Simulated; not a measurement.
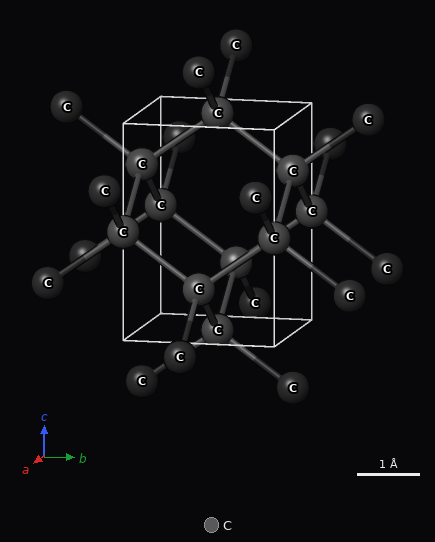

The input geometry (ball-and-stick view of the reduced cell, seen slightly off an axis; neighbours outside the cell are drawn fainter). Near neighbours in the crystal (not all of them lie inside the picture): C has 4 C at 1.55 Å.

# Run report: C, single-point calculation

The run: single-point calculation of C (4 atoms in the cell). Method and program: DFT, RPBE, plane waves, PAW, no spin polarisation.

The structure derives from an entry of the Crystallography Open Database.

Input file:
```yaml
crystal:
  lattice:
    - [3.5809658789, 0.0, 9.172e-07]
    - [0.0, 3.5809658789, 0.0]
    - [-1.7904824884, 0.0, 1.7733809159]
  atoms:
    - { symbol: C, position: [0.0, 0.4999998545, 0.0] }
    - { symbol: C, position: [0.5, -1.455e-07, 0.0] }
    - { symbol: C, position: [0.5, 0.2500001455, 0.5] }
    - { symbol: C, position: [0.0, 0.7500001455, 0.5] }
kpoints:
  mp_grid: { grid: [8, 8, 15] }
hamiltonian:
  xc: rpbe
scf:
  occupations: { method: gaussian, width: 0.3 }
output:
  forces: true
  eigenvalues: true
  stress: true
```

Command:
```bash
dft run input.yaml --threads 4 --pin off --max-ram 10240MiB --backend cpu --events-out ev --progress --plain --runs-dir out
```

Log:
```
Warning: the atoms were moved onto the symmetric positions of the space group found under crystal.symmetry.tolerance 1.0e-5 (fractional; no operation is sought that the atoms, as they stand in a round, miss by more than twice it, and no atom is moved by as much as it), and the run uses the moved positions. Before a round's move an operation carried an atom to 1.04e-6 Å from where it should land, the largest such distance. Atom 0 (counting from 0) moved farthest, by 5.21e-7 Å; the longest move in fractions of the cell, of whichever atom, is 0.01 of the tolerance, in 1 round. To run the atoms as typed, lower crystal.symmetry.tolerance until the operations that they miss are no longer found, or set crystal.symmetry.detect: false (a key that needs symmetry detection or time reversal refuses this as the deck is read). The positions used, in the order of the run's atom list: position: [0.0, 0.5, 0.0]; position: [0.5, 5.351948560468735e-17, 0.0]; position: [0.5, 0.25, 0.5]; position: [0.0, 0.75, 0.5]; The lattice was moved too: crystal.lattice misses the space group found at crystal.symmetry.tolerance 1.0e-5 in a digit that the deck types, which is why this is a warning: making the lattice exact moves one of its numbers by a whole unit of that number's last typed decimal, or more. The operation that it misses by the most changes a squared length by the fraction 1.02e-6. The run uses the lattice that is a stretch of the typed one, with no rotation, onto the one that keeps every operation to a double's rounding (on a very oblique basis the stretch itself rounds by more); the deck's lattice vector that moved farthest moved by 9.14e-7 Å. To run the lattice as typed, set crystal.symmetry.tolerance under 1.02e-6, the least fraction by which an operation that the lattice misses changes a squared length (the same key also sets how far an atom may lie from its image, so lowering it can lose operations that the atoms keep only within it), or set crystal.symmetry.detect: false, as for the atoms. crystal.lattice made exact, in Å and degrees: [[3.580965878900117, 2.029487003022165e-22, 3.2003089436113075e-9], [2.0294870030223631e-22, 3.5809658789, -7.733767548511014e-29], [-1.7904829410349297, -1.0147436288766691e-22, 1.7733813728999028]]. Pasted over the deck's crystal.lattice, beside positions in fractional coordinates, it runs the same cell (given as lengths and angles, that cell in the form's own orientation, a rigid turn of the misfit's size from the one run here, for which a checkpoint.post_process_only pass over this run's state can be refused: where this run relaxes nothing, give such a pass this deck's own crystal.lattice, as typed; behind a relaxation, as crystal.lattice, the state's own cell, identity.cell in its checkpoint.json), and a matrix so pasted ends this notice, except on a very skew basis of the lattice, where the rounding of the pasted numbers themselves can read as a misfit: the cell is then moved again, and that move is told again. The lattice as run is in this notice's lattice.as_run_ang field (Run.prep()["deck_notices"] in Python, the deck_notice line of an events file, deck_notices of dft run --dry-run=json, or deck_notices in record.json in the deck's checkpoint.write directory).
Warning: crystal.symmetry: narrowed to the stabiliser of the k-point mesh — unitary ops 16 → 8; excluded 8 operations that carry a point of the 8×8×15 mesh (shift [0, 0, 0]) off the mesh (the run samples exactly the mesh kpoints.mp_grid names, as under crystal.symmetry.detect: false, and its converged state has the mesh's symmetry, not the crystal's; ε∞, the Born charges and the force constants of a linear response (`dielectric:` by the response, `phonons.method: dfpt`) are averaged over those of the crystal's operations that the state keeps within a tolerance, where `mesh_tensors`, `unaveraged_element` or `gamma_mean_max_change_ev_ang2` stands beside them; a row that `dielectric.field_direction` solves alone is averaged likewise, with nothing beside; a Γ-centred mesh of equal divisions is mapped onto itself by every operation and keeps the whole group, as does a half-shifted one under kpoints.further_shifts: images)
Engine: dft, aarch64-unknown-linux-gnu
Pseudopotentials: kind: paw
Pseudopotential: C, paw, valence charge 4, recommended cutoff 420 eV (normal), C.paw
Functional definition: RPBE
  parameter kappa = 0.804
  parameter beta = 0.06672455060314922
  exchange = rpbe_x(kappa = kappa, mu = beta*pi^2/3)
  correlation = pbe_c(beta = beta)
Crystal: 4 atoms, lattice volume = 22.741 Å³
Basis set: ecut = 420 eV, 451 PW (Γ), exchange–correlation on 48×48×36 points (8 copies of the dense FFT grid, shifted against one another)
Bands: 12, of which v1, the nominal top of the filled ones, is band 8 counted from 1 (7 counted from 0)
Symmetry: 8 space group operations
k-points: 305 of 960
Non-local potential: C, projectors of the file, l = 0: 2, l = 1: 2, l = 2: 1
PAW form: soft (Blöchl's): semilocal exchange-correlation on the pseudo side does not see the compensation charge
PAW frozen core: C, regenerated for the run's functional, and the local potential with it (the file was generated under x = pbe(κ = 0.804, μ = 0.2195149727645171), c = pbe(β = 0.06672455060314922))
PAW one-centre angular grid: C, 110 points (default); XC on 64 Gauss nodes
Initial density: superposition of atomic densities (neutral atoms: chi_scale 0, normalization atom), corrected by the library's trained network
Initial wavefunctions: pseudopotential atomic-orbital guess
Functional: x = rpbe, c = pbe(β = 0.06672455060314922)
SCF iter   1: F=—  HF=-1008.186724 eV  |F-HF|=—  |Δ(HF+E_count)|=         —  Δρ=3.95e-3  dr2=8.51e-4  ethr=1.77e-3  ⟨swp⟩=4.7  Hψ=18824  notcnv=0
preconditioner: auto → none  [insulator: Δε(μ)=3.908 eV  Ē_g=17.171 eV  σ=0.300 eV  W_gap=1.00  n_scr=6 (ndim 8)  ℏωp=31.1 eV  f_vac=0.000  D(μ)=0.00/eV (n_scr^D=0)  ε∞_Penn≈4.3]
SCF iter   2: F=—  HF=-1008.186856 eV  |F-HF|=—  |Δ(HF+E_count)|=   1.32e-4  Δρ=1.94e-3  dr2=2.07e-4  ethr=5.32e-6  ⟨swp⟩=2.2  Hψ=8052  notcnv=0
SCF iter   3: F=—  HF=-1008.187010 eV  |F-HF|=—  |Δ(HF+E_count)|=   1.54e-4  Δρ=1.19e-4  dr2=6.85e-7  ethr=1.29e-6  ⟨swp⟩=2.0  Hψ=6005  notcnv=0
SCF iter   4: F=—  HF=-1008.187062 eV  |F-HF|=—  |Δ(HF+E_count)|=   5.16e-5  Δρ=3.59e-5  dr2=5.87e-8  ethr=4.28e-9  ⟨swp⟩=2.4  Hψ=6066  notcnv=0
iter 5 did not close the SCF: its close was put off for the readings that it lacked (scf_convergence_deferred on its scf_iter line)
SCF iter   5: F=-1008.187062 eV  HF=-1008.187062 eV  |F-HF|=1.31e-10  |Δ(HF+E_count)|=   6.29e-8  Δρ=3.94e-6  dr2=1.06e-9  ethr=3.67e-10  ⟨swp⟩=2.1  Hψ=5698  notcnv=0
SCF iter   6: F=-1008.187062 eV  HF=-1008.187062 eV  |F-HF|=1.25e-12  |Δ(HF+E_count)|=  8.42e-11  Δρ=4.00e-7  dr2=1.25e-11  ethr=6.61e-12  ⟨swp⟩=1.2  Hψ=11640  notcnv=0
SCF 1 converged in 6 iterations: F = -1008.187062 eV  dr2 = 1.25e-11
  greatest PAW one-centre occupation: 0.648 electrons in one spin orbital (limit 2), on the C atom at site 3 (counted from 0), in its partial waves of l = 0
```

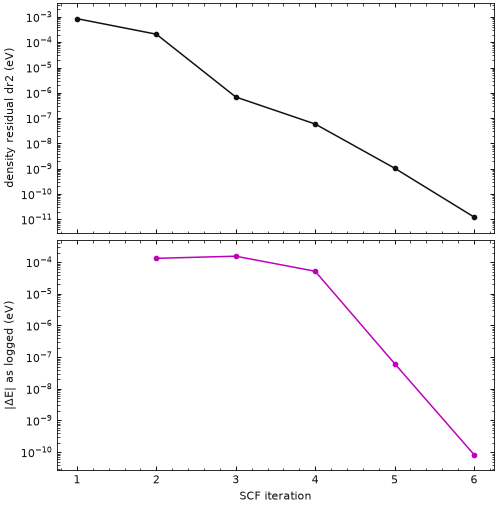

Convergence of the self-consistent field: density residual dr2 and size of the energy change against the SCF iteration. The residual falls at every step.

```
SCF converged after 6 iterations
Free energy (F): -1008.187062 eV
Harris-Foulkes:  -1008.187062 eV  (|F-HF|=1.25e-12)
Internal energy: -1008.187062 eV  (E = F + TS)
E sigma→0 (E₀):  -1008.187062 eV
Fermi energy:    15.434336 eV
--- Per-component energies (eV) ---
  E_band       = 70.311973
  E_kinetic    = 368.475520
  E_local      = -242.411562  (includes V_loc(G=0)·N_el)
  E_nonlocal   = 104.204931
  E_hartree    = 53.495521
  E_xc         = -195.183665
  E_vxc        = -242.095801  (∫ρ·V_xc dr)
  E_paw        = -401.319687  (= ΣΔE_a)
  E_vpaw       = -24.852155  (= ΣTr[D̂ρ^β])
  E_aug_tail   = 0.000034  (compensation charges beyond the density's cutoff)
  E_ewald      = -695.388896
  E_core_change = -0.059258  (= ΣΔE_core)
  E_smearing   = -0.000000  (= −TS)
  E_closure    = -0.000000  (closes the sum)
  Σ components = -1008.187062   (vs F -1008.187062, Δ=0.00e0)
--- Forces (eV/Å), atoms counted from 1 ---
  atom   1  C     -0.00000000    -0.00002220    -0.00000000
  atom   2  C     -0.00000000    -0.00002220    -0.00000000
  atom   3  C      0.00000000     0.00002220    -0.00000000
  atom   4  C      0.00000000     0.00002220    -0.00000000
  max |Σ_I F_I| component: 1.67e-16 eV/Å
--- Stress (GPa, compression-positive) ---
        3.952621       0.000000      -0.000066
        0.000000       3.952229      -0.000000
       -0.000067      -0.000000      12.782321
  P = ⅓ Tr σ = 6.8957 GPa (68.957 kbar)
--- Band table (eV; the first three rows and the last of 305) ---
  k-point 0: bands = ["-8.1267", "0.5272", "0.5272", "7.1355", "7.1355", "13.3490", "13.3490", "13.4921", "18.2370", "18.2370", "18.9137", "19.0331"]
  k-point 1: bands = ["-7.9606", "0.6314", "0.6314", "6.7831", "6.7831", "12.7261", "12.7261", "13.0870", "18.7793", "18.9054", "18.9054", "19.7931"]
  k-point 2: bands = ["-7.4640", "0.9085", "0.9085", "5.9956", "5.9956", "11.4446", "11.4446", "11.9825", "18.4315", "20.6414", "20.6414", "21.4809"]
  k-point 304: bands = ["-2.4859", "-2.4859", "0.1959", "0.1959", "10.4909", "10.4909", "10.5251", "10.5251", "21.7841", "21.7841", "21.8900", "21.8900"]
```

Summary:

```tsv
quantity	value
outcome	converged
space group (tolerance 0.01 Å)	I4₁/amd (141)
electrons treated	16
free energy	−1008.1871 eV
Fermi energy	15.434 eV
gap on the k-point mesh	3.91 eV
pressure	6.90 GPa
largest force (length of the vector)	under 0.001 eV/Å
hardware	4 threads of Arm Neoverse V1, 24 GiB of memory available, shared host
wall time	1.5 s (CPU time 5.4 s)
peak memory	0.35 GiB
```

Settings chosen away from the usual ones: hamiltonian.xc set to rpbe (from pbesol); scf.occupations.width set to 0.3 (from 0.02); basis.ecutwfc removed. These settings are looser than, or depart from, a standard set-up, so the numbers are not reference values for this system. Warnings of the run: the structure was made exactly symmetric; the k-point mesh lowers the symmetry that the run can use.
